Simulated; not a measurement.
Run report: LiWS₂, geometry relaxation (part 1 of 2)

System: LiWS₂ (P6₃/mmc, 8 atoms in the cell).
Method: DFT, PBE, dispersion d3bj, plane waves, PAW, no spin polarisation.

The structure derives from an entry of the Crystallography Open Database. Figures and captions count atoms from 1; the log counts them from 0 in places.

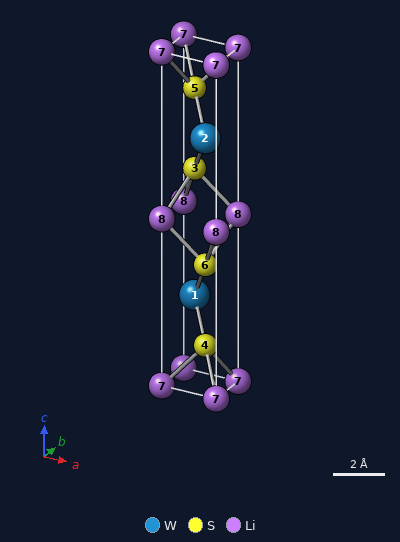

**Figure 1.** The structure as given in the input (ball-and-stick view of the cell of the calculation, seen slightly off an axis; atoms are numbered from 1 in the order of the input). Near neighbours in the crystal (not all of them lie inside the picture): W has 6 S at 2.45 Å; S has 3 Li at 2.53 Å and 3 W at 2.45 Å; Li has 6 S at 2.53 Å.

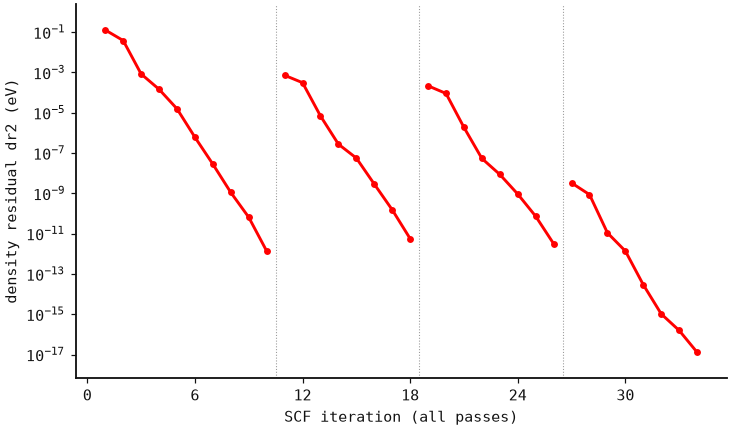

**Figure 2.** Convergence of the self-consistent field: density residual dr2 against the SCF iteration. The dotted lines part the SCF passes of the relaxation: geometry steps, rejected trials and re-solves on a re-selected basis. The passes take 10, 8, 8 and 8 iterations.

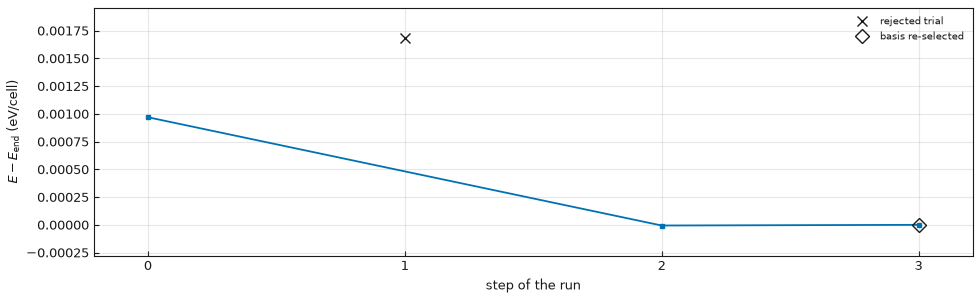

**Figure 3.** Progress of the relaxation, step by step (the first geometry is step 0 here and step 1 in the log). Over 2 geometry steps the energy falls by 1.0 meV per cell of the calculation. The largest force component goes from 0.025 to 0.0068 eV/Å. The pressure goes from −0.01 to −0.01 GPa. The line search rejected the trial step at point 1 (counted from 0) and went back. No atom moves by more than 0.005 Å relative to the cell. The space group stays P6_3/mmc (No. 194). A last SCF at the same geometry on a re-selected plane-wave basis shifts the energy by +0.0 meV per cell of the calculation. (Atoms are counted from 1 in the order of the input.)

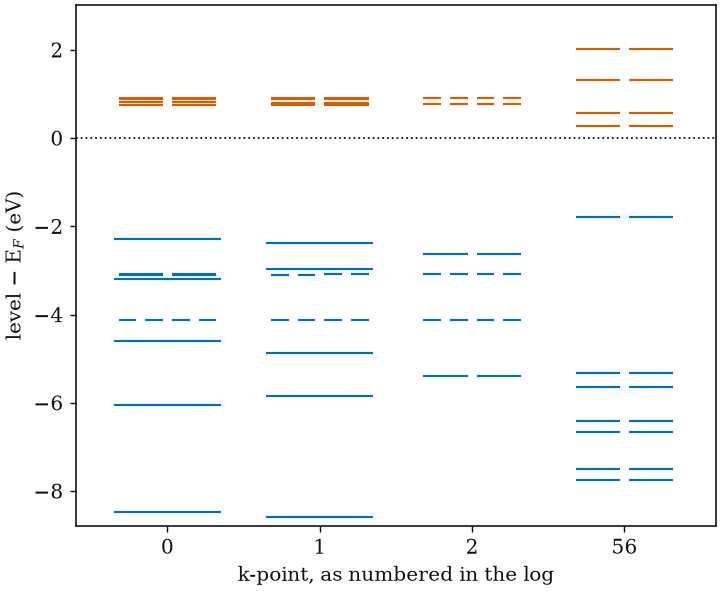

**Figure 4.** Kohn–Sham levels near the Fermi level (dotted) at the few k-points that the log prints; levels within 0.02 eV of each other stand side by side. The system is metallic on the full mesh.

These pictures come from the run below.

The input
```yaml
crystal:
  lattice:
    - [3.1399539117, 0.0, 0.0]
    - [-1.5699769559, 2.7192798543, 0.0]
    - [0.0, 0.0, 13.7013378408]
  atoms:
    - { symbol: W, position: [0.3333333333, 0.6666666667, 0.25] }
    - { symbol: W, position: [0.6666666667, 0.3333333333, 0.75] }
    - { symbol: S, position: [0.3333333333, 0.6666666667, 0.6292460834] }
    - { symbol: S, position: [0.6666666667, 0.3333333333, 0.1292460834] }
    - { symbol: S, position: [0.3333333333, 0.6666666667, 0.8707539166] }
    - { symbol: S, position: [0.6666666667, 0.3333333333, 0.3707539166] }
    - { symbol: Li, position: [0.0, 0.0, 0.0] }
    - { symbol: Li, position: [0.0, 0.0, 0.5] }
basis:
  ecutwfc: 420
  ecutrho_ratio: 12
kpoints:
  mp_grid: { grid: [12, 12, 4] }
hamiltonian:
  xc: pbe
  dispersion: d3bj
scf:
  occupations: { method: gaussian, width: 0.1 }
  convergence: { dr2_threshold: 1.0e-11 }
output:
  forces: true
  eigenvalues: true
  stress: true
relax:
  adjacent_minimum: "off"
  f_tol: 0.025
  max_steps: 70
  cell: { stress_tol: 0.12 }
```

Run as:
```bash
dft run input.yaml --threads 2 --pin off --max-ram 5120MiB --backend cpu --events-out ev --progress --plain --runs-dir out
```

What the program printed
```
Engine: dft, x86_64-unknown-linux-gnu
Pseudopotentials: kind: paw
Pseudopotential: W, paw, valence charge 14, recommended cutoff 420 eV (normal), W.paw
Pseudopotential: S, paw, valence charge 6, recommended cutoff 420 eV (normal), S.paw
Pseudopotential: Li, paw, valence charge 3, recommended cutoff 420 eV (normal), Li.paw
Functional definition: PBE
  parameter kappa = 0.804
  parameter beta = 0.06672455060314922
  exchange = pbe_x(kappa = kappa, mu = beta*pi^2/3)
  correlation = pbe_c(beta = beta)
Crystal: 8 atoms, lattice volume = 116.988 Å³
Basis set: ecut = 420 eV, 2253 PW (Γ), exchange–correlation on 80×80×320 points (8 copies of the dense FFT grid, shifted against one another)
Bands: 37, of which v1, the nominal top of the filled ones, is band 29 counted from 1 (28 counted from 0)
Symmetry: 24 space group operations
Space group: P63/mmc (ITA 194), of the structure as read, at distance tolerance 4.9e-5 Å
k-points: 57 of 576
Non-local potential: W, projectors of the file, l = 0: 3, l = 1: 2, l = 2: 2, l = 3: 1
Non-local potential: S, projectors of the file, l = 0: 2, l = 1: 2, l = 2: 2
Non-local potential: Li, projectors of the file, l = 0: 3, l = 1: 2, l = 2: 1
PAW form: soft (Blöchl's): semilocal exchange-correlation on the pseudo side does not see the compensation charge
PAW one-centre angular grid: W, 590 points (default); XC on 64 Gauss nodes
PAW one-centre angular grid: S, 110 points (default); XC on 64 Gauss nodes
PAW one-centre angular grid: Li, 110 points (default); XC on 64 Gauss nodes
Initial density: superposition of atomic densities (neutral atoms: chi_scale 0, normalization atom), corrected by the library's trained network
Initial wavefunctions: pseudopotential atomic-orbital guess
Functional: x = pbe(κ = 0.804, μ = 0.2195149727645171), c = pbe(β = 0.06672455060314922)
SCF iter   1: F=—  HF=-24795.875002 eV  |F-HF|=—  |Δ(HF+E_count)|=         —  Δρ=7.53e-3  dr2=1.27e-1  ethr=1.77e-3  ⟨swp⟩=6.6  Hψ=9495  notcnv=0
preconditioner: auto → Kerker (q_TF=auto, 2.427 Å⁻¹)  [metal: Δε(μ)=0.027 eV  Ē_g=8.551 eV  σ=0.100 eV  W_gap=0.15  n_scr=28 (ndim 8)  ℏωp=21.2 eV  f_vac=0.000  D(μ)=2.52/eV (n_scr^D=8)]
SCF iter   2: F=—  HF=-24795.863253 eV  |F-HF|=—  |Δ(HF+E_count)|=   1.17e-2  Δρ=4.25e-3  dr2=3.80e-2  ethr=2.18e-4  ⟨swp⟩=1.0  Hψ=2565  notcnv=0
SCF iter   3: F=—  HF=-24795.860296 eV  |F-HF|=—  |Δ(HF+E_count)|=   2.96e-3  Δρ=6.54e-4  dr2=8.35e-4  ethr=6.56e-5  ⟨swp⟩=2.2  Hψ=2446  notcnv=0
SCF iter   4: F=—  HF=-24795.860207 eV  |F-HF|=—  |Δ(HF+E_count)|=   8.93e-5  Δρ=1.77e-4  dr2=1.45e-4  ethr=1.44e-6  ⟨swp⟩=2.3  Hψ=3030  notcnv=0
SCF iter   5: F=—  HF=-24795.860193 eV  |F-HF|=—  |Δ(HF+E_count)|=   1.39e-5  Δρ=5.15e-5  dr2=1.56e-5  ethr=2.50e-7  ⟨swp⟩=2.4  Hψ=2824  notcnv=0
SCF iter   6: F=—  HF=-24795.860186 eV  |F-HF|=—  |Δ(HF+E_count)|=   6.73e-6  Δρ=1.30e-5  dr2=6.04e-7  ethr=2.69e-8  ⟨swp⟩=2.0  Hψ=2724  notcnv=0
SCF iter   7: F=—  HF=-24795.860188 eV  |F-HF|=—  |Δ(HF+E_count)|=   1.25e-6  Δρ=4.00e-6  dr2=2.79e-8  ethr=1.04e-9  ⟨swp⟩=2.0  Hψ=3066  notcnv=0  defer=3
SCF iter   8: F=—  HF=-24795.860188 eV  |F-HF|=—  |Δ(HF+E_count)|=   3.82e-9  Δρ=9.59e-7  dr2=1.10e-9  ethr=4.81e-11  ⟨swp⟩=2.0  Hψ=3582  notcnv=0  defer=3
SCF iter   9: F=—  HF=-24795.860188 eV  |F-HF|=—  |Δ(HF+E_count)|=  4.69e-10  Δρ=2.02e-7  dr2=6.46e-11  ethr=1.90e-12  ⟨swp⟩=2.0  Hψ=2929  notcnv=0  defer=3
SCF iter  10: F=-24795.860188 eV  HF=-24795.860188 eV  |F-HF|=1.09e-11  |Δ(HF+E_count)|=  3.64e-12  Δρ=3.66e-8  dr2=1.36e-12  ethr=1.00e-12  ⟨swp⟩=11.0  Hψ=10008  notcnv=0
SCF 1 converged in 10 iterations: F = -24795.860188 eV  dr2 = 1.36e-12
  greatest PAW one-centre occupation: 1.000 electrons in one spin orbital (limit 2), on the Li atom at site 6 (counted from 0), in its partial waves of l = 0
relax step   1: F+E_penalty+E_count = -24795.86018763 eV  Δ(F+E_penalty+E_count) = +0.000e0 eV  max|allowed force component| = 2.514e-2 eV/Å  Δτ_max = 0.0000 Å  P = -0.007 GPa  Ω = 116.988 Å³  (10 SCF iters, accepted)
Crystal: 8 atoms, lattice volume = 116.574 Å³
Basis set: ecut = 420 eV, 2255 PW (Γ), exchange–correlation on 80×80×320 points (8 copies of the dense FFT grid, shifted against one another)
Initial density: handed on by an earlier stage of this run
Initial wavefunctions: those handed on with the density
iter 1 solved again at ethr=1.11e-6 eV; its pass at ethr=3.10e-3 eV (dr2=6.42e-4 eV) is discarded
SCF iter   1: F=—  HF=-24795.859604 eV  |F-HF|=—  |Δ(HF+E_count)|=         —  Δρ=6.01e-4  dr2=7.17e-4  ethr=1.11e-6  ⟨swp⟩=3.1  Hψ=10687  notcnv=0
preconditioner: auto → Kerker (q_TF=auto, 2.429 Å⁻¹)  [metal: Δε(μ)=0.006 eV  Ē_g=8.612 eV  σ=0.100 eV  W_gap=0.04  n_scr=28 (ndim 8)  ℏωp=21.2 eV  f_vac=0.000  D(μ)=2.54/eV (n_scr^D=8)]
SCF iter   2: F=—  HF=-24795.859527 eV  |F-HF|=—  |Δ(HF+E_count)|=   7.75e-5  Δρ=3.62e-4  dr2=3.08e-4  ethr=1.11e-6  ⟨swp⟩=1.0  Hψ=2109  notcnv=0
SCF iter   3: F=—  HF=-24795.859467 eV  |F-HF|=—  |Δ(HF+E_count)|=   5.97e-5  Δρ=5.53e-5  dr2=6.88e-6  ethr=5.32e-7  ⟨swp⟩=2.1  Hψ=2856  notcnv=0
SCF iter   4: F=—  HF=-24795.859472 eV  |F-HF|=—  |Δ(HF+E_count)|=   4.87e-6  Δρ=1.10e-5  dr2=2.74e-7  ethr=1.19e-8  ⟨swp⟩=2.1  Hψ=2935  notcnv=0
SCF iter   5: F=—  HF=-24795.859470 eV  |F-HF|=—  |Δ(HF+E_count)|=   1.85e-6  Δρ=3.36e-6  dr2=5.59e-8  ethr=4.73e-10  ⟨swp⟩=2.6  Hψ=3047  notcnv=0
SCF iter   6: F=—  HF=-24795.859470 eV  |F-HF|=—  |Δ(HF+E_count)|=   6.44e-9  Δρ=1.15e-6  dr2=2.86e-9  ethr=9.63e-11  ⟨swp⟩=2.0  Hψ=2831  notcnv=0
SCF iter   7: F=—  HF=-24795.859470 eV  |F-HF|=—  |Δ(HF+E_count)|=  6.55e-11  Δρ=2.77e-7  dr2=1.52e-10  ethr=4.93e-12  ⟨swp⟩=2.0  Hψ=2864  notcnv=0
SCF iter   8: F=-24795.859470 eV  HF=-24795.859470 eV  |F-HF|=7.28e-12  |Δ(HF+E_count)|=  1.09e-11  Δρ=6.89e-8  dr2=5.59e-12  ethr=1.00e-12  ⟨swp⟩=5.0  Hψ=9523  notcnv=0
SCF 2 converged in 8 iterations: F = -24795.859470 eV  dr2 = 5.59e-12
  greatest PAW one-centre occupation: 1.000 electrons in one spin orbital (limit 2), on the Li atom at site 7 (counted from 0), in its partial waves of l = 0
relax step   2: F+E_penalty+E_count = -24795.85947014 eV  Δ(F+E_penalty+E_count) = +7.175e-4 eV  max|allowed force component| = 4.636e-2 eV/Å  Δτ_max = 0.0008 Å  P = +0.254 GPa  Ω = 116.574 Å³  energy of the carried Pulay correction = +6.516e-5 eV  (8 SCF iters, rejected (line search))
Crystal: 8 atoms, lattice volume = 116.943 Å³
iter 1 solved again at ethr=3.33e-7 eV; its pass at ethr=3.10e-3 eV (dr2=1.93e-4 eV) is discarded
SCF iter   1: F=—  HF=-24795.861210 eV  |F-HF|=—  |Δ(HF+E_count)|=         —  Δρ=3.63e-4  dr2=2.15e-4  ethr=3.33e-7  ⟨swp⟩=3.0  Hψ=10429  notcnv=0
preconditioner: auto → Kerker (q_TF=auto, 2.427 Å⁻¹)  [metal: Δε(μ)=0.018 eV  Ē_g=8.604 eV  σ=0.100 eV  W_gap=0.10  n_scr=28 (ndim 8)  ℏωp=21.2 eV  f_vac=0.000  D(μ)=2.56/eV (n_scr^D=8)]
SCF iter   2: F=—  HF=-24795.861183 eV  |F-HF|=—  |Δ(HF+E_count)|=   2.65e-5  Δρ=2.18e-4  dr2=8.99e-5  ethr=3.33e-7  ⟨swp⟩=1.0  Hψ=2109  notcnv=0
SCF iter   3: F=—  HF=-24795.861163 eV  |F-HF|=—  |Δ(HF+E_count)|=   1.98e-5  Δρ=3.24e-5  dr2=1.86e-6  ethr=1.55e-7  ⟨swp⟩=2.0  Hψ=2880  notcnv=0
SCF iter   4: F=—  HF=-24795.861164 eV  |F-HF|=—  |Δ(HF+E_count)|=   2.20e-7  Δρ=5.75e-6  dr2=5.35e-8  ethr=3.21e-9  ⟨swp⟩=2.4  Hψ=3064  notcnv=0
SCF iter   5: F=—  HF=-24795.861164 eV  |F-HF|=—  |Δ(HF+E_count)|=   7.94e-9  Δρ=1.47e-6  dr2=8.60e-9  ethr=9.23e-11  ⟨swp⟩=2.6  Hψ=3213  notcnv=0
SCF iter   6: F=—  HF=-24795.861164 eV  |F-HF|=—  |Δ(HF+E_count)|=  8.00e-11  Δρ=5.27e-7  dr2=9.13e-10  ethr=1.48e-11  ⟨swp⟩=2.1  Hψ=2743  notcnv=0
SCF iter   7: F=—  HF=-24795.861164 eV  |F-HF|=—  |Δ(HF+E_count)|=  4.73e-11  Δρ=1.54e-7  dr2=7.22e-11  ethr=1.57e-12  ⟨swp⟩=2.0  Hψ=2793  notcnv=0
SCF iter   8: F=-24795.861164 eV  HF=-24795.861164 eV  |F-HF|=7.28e-12  |Δ(HF+E_count)|=  2.18e-11  Δρ=4.25e-8  dr2=3.14e-12  ethr=1.00e-12  ⟨swp⟩=6.0  Hψ=8793  notcnv=0
SCF 3 converged in 8 iterations: F = -24795.861164 eV  dr2 = 3.14e-12
```

Run time: the run behind this (8 atoms in its input) took 22 s on 2 threads of Intel Xeon Platinum 8581C (Emerald Rapids), with a peak memory of 0.8 GiB. The host was shared, and the program was a development build.
